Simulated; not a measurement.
# Magnetic state of CrAgSe2 from several starts

Aim: find out whether CrAgSe2 carries moments, and which collinear order costs least.

Calculated with an electronic-structure code; PBEsol with U = 3.5 eV on Cr d; plane-wave spin-polarised DFT, collinear, default PAW files, self-consistent single point.

**What experiment says.**

“The planar triangular S=3/2 magnet AgCrSe2: magnetic frustration, short range correlations, and field tuned anisotropic cycloidal magnetic order” (2021, arxiv:2109.02582) reports for AgCrSe2, hexagonal delafossite-type, polar R3m, by neutron powder diffraction, Rietveld refinement (polycrystalline powder, 1.5 K): moment (ordered Cr moment) 2.53 ± 0.05 μB [ordered moment reduced below the saturation value, possibly by structural disorder or …].

**1. Set-up**

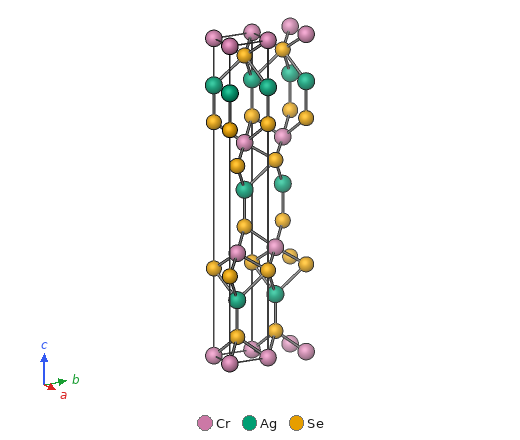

The cell as given, slightly off an axis (chromium pink, silver teal, selenium orange). 1×2×1 cells are drawn. This picture shows the conventional cell, with its axes. Bonds to atoms that aren't drawn are left out. Some periodic images of atoms are drawn too.

**2. Order 1, typed as ferro +**

The first start has every moment pointing the same way.

input.yaml reads:

```yaml
crystal:
  lattice:
    - [1.841, 1.0629018456, 7.0766666667]
    - [-1.841, 1.0629018456, 7.0766666667]
    - [0.0, -2.1258036912, 7.0766666667]
  atoms:
    - { symbol: Cr, position: [0.0, 0.0, 0.0], spin: 3.0 }
    - { symbol: Ag, position: [0.148, 0.148, 0.148] }
    - { symbol: Se, position: [0.264, 0.264, 0.264] }
    - { symbol: Se, position: [0.725, 0.725, 0.725] }
magnetization:
  spin_polarized: true
kpoints:
  mp_grid: { grid: [10, 10, 10] }
hamiltonian:
  xc: pbesol
  hubbard: { sites: [{ species: Cr, l: d, u_eff: 3.5 }] }
scf:
  occupations: { method: fermi_dirac, width: 0.05 }
checkpoint:
  write: ground.run
  compress: false
  write_wavefunctions: false
  write_every: 100000
```

The run is started by

```bash
> dft run input.yaml --threads 4 --pin off --max-ram 8192MiB --backend cpu --events-out ev --progress --plain --runs-dir out
```

Numbers of over 12 decimals in the logs are rounded to 6 here.

The program printed:

```text
basis.fft_grid_basis auto: the FFT boxes are laid along the combinations [[1, 0, -1], [0, 1, -1], [0, 0, 1]] of the cell's own vectors, 3.682, 3.682 and 7.389 Å long. The dense box has 25×25×50 points. Along the cell's own vectors, as sized, it would have 50×50×50, 4.00 times as many. Of the 6 symmetry operations that the crystal satisfies within crystal.symmetry.tolerance (time reversal apart; of a slab, those that  [...]
Cr: projections on atomic orbitals take those of the free atom [Ne] 3s2 3p6 3d5 4s1, of charge +0.00 (hamiltonian.pseudopotentials.projection_atoms); the dataset's partial waves leave at most 7.0e-7 of an orbital's norm unspanned inside its sphere
Ag: projections on atomic orbitals take those of the free atom [Ar 3d10] 4s2 4p6 4d10 5s1, of charge +0.00 (hamiltonian.pseudopotentials.projection_atoms); the dataset's partial waves leave at most 1.2e-5 of an orbital's norm unspanned inside its sphere
Se: projections on atomic orbitals take those of the free atom [Ar] 3d10 4s2 4p4, of charge +0.00 (hamiltonian.pseudopotentials.projection_atoms); the dataset's partial waves leave at most 2.3e-6 of an orbital's norm unspanned inside its sphere
Engine: dft, aarch64-unknown-linux-gnu
Pseudopotentials: kind: paw
Pseudopotential: Cr, paw, valence charge 14, recommended cutoff 420 eV (normal), Cr.paw
Pseudopotential: Ag, paw, valence charge 19, recommended cutoff 420 eV (normal), Ag.paw
Pseudopotential: Se, paw, valence charge 16, recommended cutoff 420 eV (normal), Se.paw
Functional definition: PBEsol
  exchange = pbesol_x
  correlation = pbesol_c
Crystal: 4 atoms, lattice volume = 83.086 Å³
Basis set: ecut = 420 eV, 1637 PW (Γ), FFT grids on a1−a3, a2−a3, a3
Bands: 41, of which v1, the nominal top of the filled ones, is band 33 counted from 1 (32 counted from 0)
Symmetry: 6 space group operations
Space group: R3m (ITA 160), of the structure as read, at distance tolerance 4.4e-5 Å
Magnetic group: BNS 160.65 (UNI 1295), of the structure as read, at distance tolerance 4.4e-5 Å
k-points: 116 of 1000 (time reversal used)
Non-local potential: Cr, projectors of the file, l = 0: 3, l = 1: 2, l = 2: 3, l = 3: 1
Non-local potential: Ag, projectors of the file, l = 0: 3, l = 1: 2, l = 2: 2, l = 3: 1
Non-local potential: Se, projectors of the file, l = 0: 2, l = 1: 2, l = 2: 3, l = 3: 1
PAW form: soft (Blöchl's): semilocal exchange-correlation on the pseudo side does not see the compensation charge
PAW frozen core: Cr, regenerated for the run's functional, and the local potential with it (the file was generated under x = pbe(κ = 0.804, μ = 0.219515), c = pbe(β = 0.066725))
PAW frozen core: Ag, regenerated for the run's functional, and the local potential with it (the file was generated under x = pbe(κ = 0.804, μ = 0.219515), c = pbe(β = 0.066725))
PAW frozen core: Se, regenerated for the run's functional, and the local potential with it (the file was generated under x = pbe(κ = 0.804, μ = 0.219515), c = pbe(β = 0.066725))
PAW one-centre angular grid: Cr, 590 points (default); XC on 64 Gauss nodes
PAW one-centre angular grid: Ag, 590 points (default); XC on 64 Gauss nodes
PAW one-centre angular grid: Se, 590 points (default); XC on 64 Gauss nodes
Initial density: superposition of atomic densities (chi_scale 0.1, normalization cell, long waves kept (reshape's long-wave potential 0.12 eV rms))
Starting moments: Σ|m| = 3 μB on 1 of 4 sites
Initial wavefunctions: pseudopotential atomic-orbital guess
Functional: x = pbesol(κ = 0.804, μ = 0.123457), c = pbesol(β = 0.046)
SCF iter   1: F=—  HF=-21719.328657 eV  |F-HF|=—  |Δ(HF+E_count)|=         —  Δρ=5.45e-2 (↑5.45e-2 ↓2.67e-2)  dr2=1.14e1  dr2_m=3.52e-1  M=3.084 μB ∫|m|=4.151 μB  β_m=1.00  ethr=3.10e-3  ⟨swp⟩=5.6  Hψ=32335  notcnv=0  defer=14
preconditioner: auto → Kerker (q_TF=auto, 2.619 Å⁻¹)  [metal: Δε(μ)=0.012 eV  Ē_g=8.665 eV  σ=0.050 eV  W_gap=0.06  n_scr=28 (ndim 8)  ℏωp=21.9 eV  f_vac=0.043  D(μ)=1.21/eV (n_scr^D=2)]
spin=Collinear: Kerker preconditioning applied to the charge; magnetization (m = ρ↑ − ρ↓) channel mixes plain (no charge-response kernel on spin).
SCF iter   2: F=—  HF=-21718.824901 eV  |F-HF|=—  |Δ(HF+E_count)|=   5.04e-1  Δρ=1.77e-2 (↑1.77e-2 ↓1.28e-2)  dr2=2.12e0  dr2_m=3.05e-2  M=3.004 μB ∫|m|=4.226 μB  β_m=1.00  ethr=3.10e-3  ⟨swp⟩=2.5  Hψ=15230  notcnv=0  defer=496
SCF iter   3: F=—  HF=-21718.876835 eV  |F-HF|=—  |Δ(HF+E_count)|=   5.19e-2  Δρ=1.16e-2 (↑1.16e-2 ↓9.86e-3)  dr2=1.24e0  dr2_m=2.75e-3  M=3.002 μB ∫|m|=4.273 μB  β_m=1.00  ethr=3.10e-3  ⟨swp⟩=2.0  Hψ=10491  notcnv=0  defer=496
SCF iter   4: F=—  HF=-21718.742304 eV  |F-HF|=—  |Δ(HF+E_count)|=   1.35e-1  Δρ=4.40e-3 (↑4.40e-3 ↓3.12e-3)  dr2=1.11e-1  dr2_m=2.08e-3  M=3.002 μB ∫|m|=4.290 μB  β_m=1.00  ethr=1.91e-3  ⟨swp⟩=2.7  Hψ=14628  notcnv=0  defer=503
SCF iter   5: F=—  HF=-21718.774565 eV  |F-HF|=—  |Δ(HF+E_count)|=   3.23e-2  Δρ=4.96e-3 (↑4.96e-3 ↓2.69e-3)  dr2=7.18e-2  dr2_m=2.72e-3  M=3.001 μB ∫|m|=4.230 μB  β_m=0.30  ethr=1.71e-4  ⟨swp⟩=2.1  Hψ=12789  notcnv=0  defer=489
SCF iter   6: F=—  HF=-21718.793681 eV  |F-HF|=—  |Δ(HF+E_count)|=   1.91e-2  Δρ=1.95e-3 (↑1.37e-3 ↓1.95e-3)  dr2=8.54e-3  dr2_m=3.33e-4  M=3.003 μB ∫|m|=4.240 μB  β_m=1.00  ethr=1.10e-4  ⟨swp⟩=2.0  Hψ=13349  notcnv=0  defer=489
SCF iter   7: F=—  HF=-21718.812470 eV  |F-HF|=—  |Δ(HF+E_count)|=   1.88e-2  Δρ=1.32e-3 (↑1.12e-3 ↓1.32e-3)  dr2=5.68e-3  dr2_m=4.70e-5  M=3.003 μB ∫|m|=4.223 μB  β_m=0.30  ethr=1.31e-5  ⟨swp⟩=2.3  Hψ=13550  notcnv=0  defer=488
SCF iter   8: F=—  HF=-21718.820253 eV  |F-HF|=—  |Δ(HF+E_count)|=   7.78e-3  Δρ=8.37e-4 (↑6.24e-4 ↓8.37e-4)  dr2=1.30e-3  dr2_m=1.15e-4  M=3.003 μB ∫|m|=4.207 μB  β_m=0.30  ethr=8.74e-6  ⟨swp⟩=2.0  Hψ=14674  notcnv=0  defer=489
Mixer restart at iter 8: flushing history
spin-set hold released at iteration 8 (site moments contracting): the magnetisation degrees of freedom join the quasi-Newton model from the next iteration; the mixer history was flushed
SCF iter   9: F=—  HF=-21718.825693 eV  |F-HF|=—  |Δ(HF+E_count)|=   5.44e-3  Δρ=1.23e-3 (↑1.23e-3 ↓5.58e-4)  dr2=7.59e-4  dr2_m=5.02e-4  M=3.003 μB ∫|m|=4.184 μB  β_m=0.65  ethr=2.00e-6  ⟨swp⟩=1.5  Hψ=9419  notcnv=0  defer=489
SCF iter  10: F=—  HF=-21718.832431 eV  |F-HF|=—  |Δ(HF+E_count)|=   6.74e-3  Δρ=1.43e-3 (↑1.43e-3 ↓4.27e-4)  dr2=1.68e-3  dr2_m=6.07e-4  M=3.002 μB ∫|m|=4.153 μB  β_m=0.82  ethr=1.17e-6  ⟨swp⟩=2.0  Hψ=14241  notcnv=0  defer=489
SCF iter  11: F=—  HF=-21718.835203 eV  |F-HF|=—  |Δ(HF+E_count)|=   2.77e-3  Δρ=1.29e-3 (↑1.29e-3 ↓1.57e-4)  dr2=1.79e-3  dr2_m=3.69e-4  M=3.002 μB ∫|m|=4.107 μB  β_m=0.86  ethr=1.17e-6  ⟨swp⟩=2.1  Hψ=12795  notcnv=0  defer=489
SCF iter  12: F=—  HF=-21718.835206 eV  |F-HF|=—  |Δ(HF+E_count)|=   2.91e-6  Δρ=2.28e-4 (↑7.10e-5 ↓2.28e-4)  dr2=6.73e-5  dr2_m=7.83e-6  M=3.003 μB ∫|m|=4.098 μB  β_m=0.93  ethr=1.17e-6  ⟨swp⟩=2.1  Hψ=16100  notcnv=0  defer=489
SCF iter  13: F=—  HF=-21718.835220 eV  |F-HF|=—  |Δ(HF+E_count)|=   1.39e-5  Δρ=7.08e-5 (↑4.03e-5 ↓7.08e-5)  dr2=1.22e-5  dr2_m=1.08e-6  M=3.003 μB ∫|m|=4.092 μB  β_m=0.88  ethr=1.04e-7  ⟨swp⟩=2.0  Hψ=14585  notcnv=0  defer=489
SCF iter  14: F=—  HF=-21718.835218 eV  |F-HF|=—  |Δ(HF+E_count)|=   1.59e-6  Δρ=5.94e-5 (↑5.94e-5 ↓1.73e-5)  dr2=5.27e-6  dr2_m=4.24e-7  M=3.003 μB ∫|m|=4.089 μB  β_m=0.94  ethr=1.88e-8  ⟨swp⟩=2.0  Hψ=14248  notcnv=0  defer=489
SCF iter  15: F=—  HF=-21718.835218 eV  |F-HF|=—  |Δ(HF+E_count)|=   5.02e-7  Δρ=9.05e-6 (↑9.05e-6 ↓8.15e-6)  dr2=1.12e-6  dr2_m=2.25e-9  M=3.003 μB ∫|m|=4.089 μB  β_m=0.94  ethr=8.10e-9  ⟨swp⟩=2.2  Hψ=14112  notcnv=0  defer=489
SCF iter  16: F=—  HF=-21718.835218 eV  |F-HF|=—  |Δ(HF+E_count)|=   1.30e-7  Δρ=1.32e-5 (↑1.32e-5 ↓6.33e-6)  dr2=4.91e-7  dr2_m=1.79e-8  M=3.003 μB ∫|m|=4.089 μB  β_m=0.88  ethr=1.72e-9  ⟨swp⟩=3.0  Hψ=16638  notcnv=0  defer=489
iter 17 met the thresholds in force, and the SCF goes on: an eigenvalue changes by 0.98 meV, over its tolerance of 0.50 meV (output.eigenvalues, Limitations)
SCF iter  17: F=-21718.835217 eV  HF=-21718.835217 eV  |F-HF|=6.07e-8  |Δ(HF+E_count)|=   8.31e-8  Δρ=5.01e-6 (↑5.01e-6 ↓2.22e-6)  dr2=8.44e-8  dr2_m=2.52e-9  M=3.003 μB ∫|m|=4.089 μB  β_m=0.94  ethr=1.54e-10  ⟨swp⟩=1.1  Hψ=27002  notcnv=0
SCF iter  18: F=-21718.835217 eV  HF=-21718.835217 eV  |F-HF|=4.11e-9  |Δ(HF+E_count)|=   9.47e-9  Δρ=1.09e-6 (↑1.09e-6 ↓7.33e-7)  dr2=4.77e-9  dr2_m=6.80e-11  M=3.003 μB ∫|m|=4.089 μB  ethr=1.30e-10  ⟨swp⟩=1.1  Hψ=23235  notcnv=0
SCF 1 converged in 18 iterations: F = -21718.835217 eV  dr2 = 4.77e-9
  greatest PAW one-centre occupation: 1.001 electrons in one spin orbital (limit 2), on the Ag atom at site 1 (counted from 0), in its partial waves of l = 0
SCF converged after 18 iterations
an eigenvalue changed by more than its tolerance at an iteration that met the thresholds in force, so the SCF went on 1 time: the last check found none over its tolerance
Magnetization: 3.0028 μB (34.0014 up, 30.9986 down)
Absolute magnetization: 4.0652 μB (∫|ρ↑−ρ↓|, with the PAW one-centre terms)
Spin contamination: 0.2918 ħ² per cell (⟨S²⟩ above its minimum at these occupations)
Per-site moments (μB) at R_I (Å): [(3.098165, 1.014844), (-0.029911, 1.015856), (-0.203997, 1.015856), (-0.134028, 1.014844)]
Free energy (F): -21718.835217 eV
Harris-Foulkes:  -21718.835217 eV  (|F-HF|=4.11e-9)
Internal energy: -21718.832928 eV  (E = F + TS)
E sigma→0 (E₀):  -21718.834073 eV
Entropy (-TS):   -0.002290 eV (-0.572 meV/atom)
Fermi energy:    10.869916 eV
--- Per-component energies (eV) ---
  E_band       = -1296.378308
  E_kinetic    = 1108.094272
  E_local      = -9263.002271  (includes V_loc(G=0)·N_el)
  E_nonlocal   = -1016.067829
  E_hartree    = 4353.084934
  E_xc         = -527.182175
  E_vxc        = -605.732951  (∫ρ·V_xc dr)
  E_hubbard    = 1.844687  (on-site DFT+U / exact-exchange correction)
  E_vhub       = -4.698337  (the Hubbard potential's part of the band-sum identity)
  E_paw        = -8742.484545  (= ΣΔE_a)
  E_vpaw       = -221.142953  (= ΣTr[D̂ρ^β])
  E_aug_tail   = -0.000518  (compensation charges beyond the density's cutoff)
  E_ewald      = -7635.619120
  E_core_change = 2.499639  (= ΣΔE_core)
  E_smearing   = -0.002290  (= −TS)
  E_closure    = 0.000000  (closes the sum)
  Σ components = -21718.835217   (vs F -21718.835217, Δ=0.00e0)
Occupation matrices written to <dir>
```

Elapsed: 33 s, on 4 threads of Arm Neoverse V1, shared host; peak memory 0.91 GiB.

Site moment by atom:

```csv
atom,site moment (μB)
Cr1,3.10
Ag2,-0.03
Se3,-0.20
Se4,-0.13
```

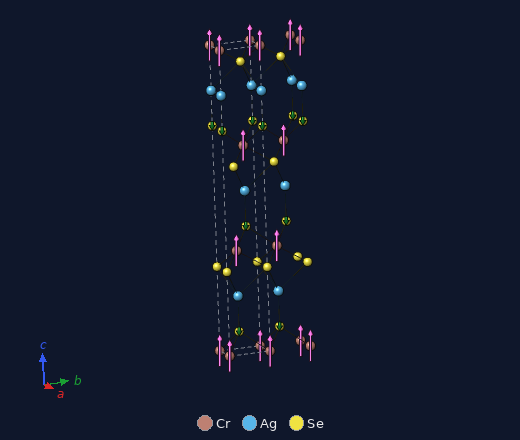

Site moment as arrows, the longest 3.10 μB. Up and down stand for the sign. Arrows give size and sign along the axis of quantisation, drawn up and down the page. Each arrow also spans its atom, so small moments look longer than they are. The two directions have two colours. Bonds to atoms that aren't drawn are left out. 1×2×1 conventional cells are drawn. Some periodic images of atoms are drawn too.

The run ends ferromagnetic, with moments up to 3.10 μB.

(Part 1 of 2 ends here.)

[Logs and program files are shortened in this print: banners, set-up blocks, solver, clock and traceback lines can be left out without a mark of their own.]

[Logs are printed without paths, hosts, clocks, repeated set-up lines and the standing remarks that a program may print on its own settings, such as how far it seeks lower states.]

[Hosts, paths, dates, database ids (printed as entryN), source tags and the programs' standing remarks are cut or masked in the printed files.]

[Where a cell is said to come from a database of computed structures, the database is the Materials Project.]
